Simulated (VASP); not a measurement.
# Density of states of PtTe

PtTe (space group R3̄m, No. 166); a = 3.954 Å and c = 19.880 Å. Calculated in VASP with the PBEsol functional (10 × 10 × 10 k-points). The cell was relaxed with PBEsol. Zero is the Fermi level.

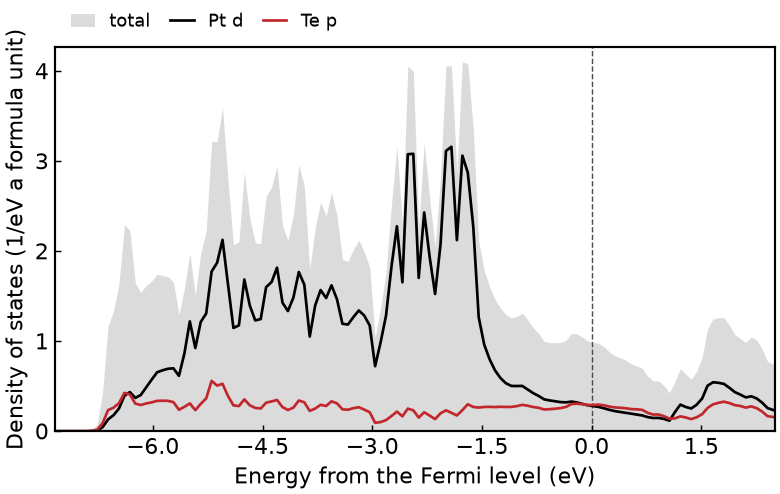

At the Fermi level there are 0.99 states per eV and formula unit. From about −6.8 eV up to zero the filled states follow one another without a break and hold 14 electrons a formula unit; taken together they are mostly Pt d (about 55 %), then Te p (15 %). Of the uppermost eV alone Pt d makes up only about 35 %. The run's other 2 electrons a formula unit lie deeper. The curves by orbital and the shares of the total count only what lies inside spheres round the atoms; the rest lies between them. Spin–orbit coupling is left out; with Pt and Te in the crystal it would split and shift some of these bands.

Measured cost: 33 s on 4 MPI ranks of Intel Xeon 6975P-C (Granite Rapids), shared host (VASP, SCF and DOS, PBEsol, TePt, 4 atoms, k-mesh 10×10×10, cutoff 400 eV).
